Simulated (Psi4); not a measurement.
# BLYP/def2-TZVPPD run of HNO (nitroxyl)

What is the energy change on altering one bond length of HNO (nitroxyl) at BLYP/def2-TZVPPD? 

The calculation is run with Psi4 1.11.

**What was measured.**

NIST CCCBDB quotes, for the gas: dipole moment 1.67 D.

How close the calculation comes is told below.

### 1 The system as given

HNO: 3 atoms, total charge 0, spin state singlet. SMILES: `N=O`. Geometry: relaxed at PBE0-D4/def2-TZVP.

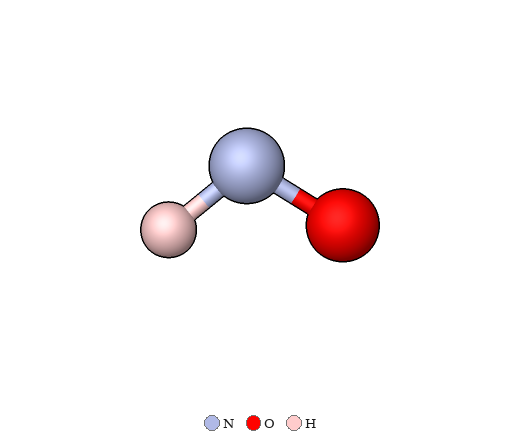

The structure, seen from a chosen angle (nitrogen light blue, oxygen red, hydrogen pink).

### 2 Energy and gradient at BLYP/def2-TZVPPD

File calc.py:

```python
import psi4

psi4.set_memory('2200 MB')
psi4.set_num_threads(1)
psi4.set_output_file('output.dat', False)

geom = psi4.geometry("""
N
O 1 1.189845
H 1 1.063359 2 108.86126
symmetry c1
no_reorient
no_com
""")

psi4.set_options({
    'reference': 'rks',
    'puream': True,
    'e_convergence': 1e-09,
    'd_convergence': 1e-08,
    'scf_type': 'pk',
    'dft_radial_points': 99,
    'dft_spherical_points': 590,
})

result, w = psi4.gradient('blyp/def2-TZVPPD', molecule=geom, return_wfn=True)
print('gradient / Eh bohr^-1')
print(result.np.round(6))
print(f'energy = {w.energy():.10f} Eh')
```

The run is started by

```
python calc.py
```

output.dat:

```text
[...]
  Running in c1 symmetry.
[...]
  Nuclear repulsion =   30.697200196618553
[...]
  Multiplicity = 1
[...]
  Nalpha       = 8
  Nbeta        = 8
[...]
    Number of basis functions: 94
[...]
   @RKS iter   1:  -130.41652497100375   -1.63079e-01   5.34083e-03 DIIS/ADIIS
[...]
   @RKS iter  11:  -130.51939677876467   -7.38964e-13   7.42805e-10 DIIS
[...]
    Orbital Energies [Eh]
    ---------------------
    Doubly Occupied:
       1A    -18.861872     2A    -14.134452     3A     -1.097657
       4A     -0.656714     5A     -0.483931     6A     -0.434448
       7A     -0.403808     8A     -0.199723
[...]
  @RKS Final Energy:  -130.51939677876467
   => Energetics <=
    Nuclear Repulsion Energy =             30.6972001966185530
    One-Electron Energy =                -238.5567803387492347
    Two-Electron Energy =                  93.0925408718728136
    DFT Exchange-Correlation Energy =     -15.7523575085067939
    Empirical Dispersion Energy =           0.0000000000000000
    VV10 Nonlocal Energy =                  0.0000000000000000
    Total Energy =                       -130.5193967787646727
[...]
 Multipole Moments:
 ------------------------------------------------------------------------------------
     Multipole            Electronic (a.u.)      Nuclear  (a.u.)        Total (a.u.)
 ------------------------------------------------------------------------------------
 L = 1.  Multiply by 2.5417464519 to convert [e a0] to [Debye]
 Dipole X            :          0.4063742           -0.9126142           -0.5062400
 Dipole Y            :         -0.5792484            0.8826396            0.3033912
 Dipole Z            :         -0.0000000            0.0000000           -0.0000000
 Magnitude           :                                                    0.5901907
[...]
  -Total Gradient:
     Atom            X                  Y                   Z
    ------   -----------------  -----------------  -----------------
       1       -0.007986235872    -0.032301435769    -0.000000000121
       2       -0.001596256269     0.037460614211     0.000000000040
       3        0.009582375667    -0.005160848753     0.000000000081
[...]
```

Standard output:

```text
gradient / Eh bohr^-1
[[-0.007986 -0.032301 -0.      ]
 [-0.001596  0.037461  0.      ]
 [ 0.009582 -0.005161  0.      ]]
energy = -130.5193967788 Eh
```

It took 28 s on 1 thread of Intel Xeon at 2.50GHz (Skylake/Cascade Lake), shared host; peak memory 0.8 GiB.

### 3 The distorted shape, same level

File calc.in:

```
memory 2200 mb

molecule {
  0 1
  N     -0.227324     0.619652    -0.050496
  O      0.811676     0.704062     0.523164
  H     -0.471600    -0.709980    -0.339350
  units angstrom
  symmetry c1
}

set basis def2-TZVPPD
set puream true
set e_convergence 1e-09
set d_convergence 1e-08
set scf_type pk
set dft_radial_points 99
set dft_spherical_points 590

e_tot, wfn = gradient('blyp', return_wfn=True)
oeprop(wfn, 'WIBERG_LOWDIN_INDICES', 'MULLIKEN_CHARGES', 'LOWDIN_CHARGES', title='BLYP')
```

The run is started by

```
psi4 -i calc.in -o calc.out -n 1
```

calc.out:

```text
[...]
  Running in c1 symmetry.
[...]
  Nuclear repulsion =   29.605711767497866
[...]
  Multiplicity = 1
[...]
  Nalpha       = 8
  Nbeta        = 8
[...]
    Number of basis functions: 94
[...]
   @RKS iter   1:  -130.39848966208680   -2.31625e-01   5.24926e-03 DIIS/ADIIS
[...]
   @RKS iter  11:  -130.50083296042521   -3.97904e-13   2.53031e-09 DIIS
[...]
    Orbital Energies [Eh]
    ---------------------
    Doubly Occupied:
       1A    -18.886063     2A    -14.166527     3A     -1.110423
       4A     -0.621933     5A     -0.470427     6A     -0.446971
       7A     -0.419603     8A     -0.213138
[...]
  @RKS Final Energy:  -130.50083296042521
   => Energetics <=
    Nuclear Repulsion Energy =             29.6057117674978656
    One-Electron Energy =                -236.2808906904991204
    Two-Electron Energy =                  91.8256356449887932
    DFT Exchange-Correlation Energy =     -15.6512896824127594
    Empirical Dispersion Energy =           0.0000000000000000
    VV10 Nonlocal Energy =                  0.0000000000000000
    Total Energy =                       -130.5008329604252140
[...]
 Multipole Moments:
 ------------------------------------------------------------------------------------
     Multipole            Electronic (a.u.)      Nuclear  (a.u.)        Total (a.u.)
 ------------------------------------------------------------------------------------
 L = 1.  Multiply by 2.5417464519 to convert [e a0] to [Debye]
 Dipole X            :          0.8209829           -0.8890788           -0.0680958
 Dipole Y            :          1.0554807           -1.2530263           -0.1975456
 Dipole Z            :         -0.0000000            0.0000000           -0.0000000
 Magnitude           :                                                    0.2089528
[...]
  -Total Gradient:
     Atom            X                  Y                   Z
    ------   -----------------  -----------------  -----------------
       1       -0.002168846729     0.048565923792    -0.000000000029
       2        0.011160892643    -0.002696282398     0.000000000013
       3       -0.008993695450    -0.045870744623     0.000000000016
[...]
  Mulliken Charges: (a.u.)
   Center  Symbol    Alpha    Beta     Spin     Total
       1     N     3.45865  3.45865  0.00000  0.08269
       2     O     4.07426  4.07426  0.00000 -0.14851
       3     H     0.46709  0.46709  0.00000  0.06582
   Total alpha =  8.00000, Total beta =  8.00000, Total charge =  0.00000
  Lowdin Charges: (a.u.)
   Center  Symbol    Alpha    Beta     Spin     Total
       1     N     3.48836  3.48836  0.00000  0.02328
       2     O     4.02516  4.02516  0.00000 -0.05032
       3     H     0.48648  0.48648  0.00000  0.02703
[...]
```

It took 27 s on 1 thread of Intel Xeon at 2.50GHz (Skylake/Cascade Lake), shared host; peak memory 0.8 GiB.

### 4 What came out

At BLYP/def2-TZVPPD:

```
                                                         quantity          value
                                        first shape: total energy  -130.51940 Eh
                                       first shape: dipole moment         1.50 D
                                         first shape: HOMO energy       -5.43 eV
                                         first shape: LUMO energy       -4.19 eV
                                       first shape: HOMO–LUMO gap        1.24 eV
                            first shape: largest force on an atom     1.928 eV/Å
                                    distorted shape: total energy  -130.50083 Eh
                                   distorted shape: dipole moment         0.53 D
                                     distorted shape: HOMO energy       -5.80 eV
                                     distorted shape: LUMO energy       -4.43 eV
                                   distorted shape: HOMO–LUMO gap        1.37 eV
                        distorted shape: largest force on an atom     2.500 eV/Å
energy change with the N1–H3 bond stretched from 1.063 to 1.382 Å       0.505 eV
```

In words: With the N1–H3 bond stretched from 1.063 to 1.382 Å the energy rises by 0.51 eV (11.6 kcal/mol). The first shape isn't relaxed at this level, so the change isn't measured from a minimum. The largest force (first shape) is 1.93 eV/Å: the shape isn't a stationary point for this species at this level. The measured dipole moment is 1.67 D (NIST CCCBDB); the computed value is 0.17 D (10 %) too low. Mulliken charges (distorted shape) run from -0.15 on O2 to +0.08 on N1; in a basis this large or diffuse they mean little.
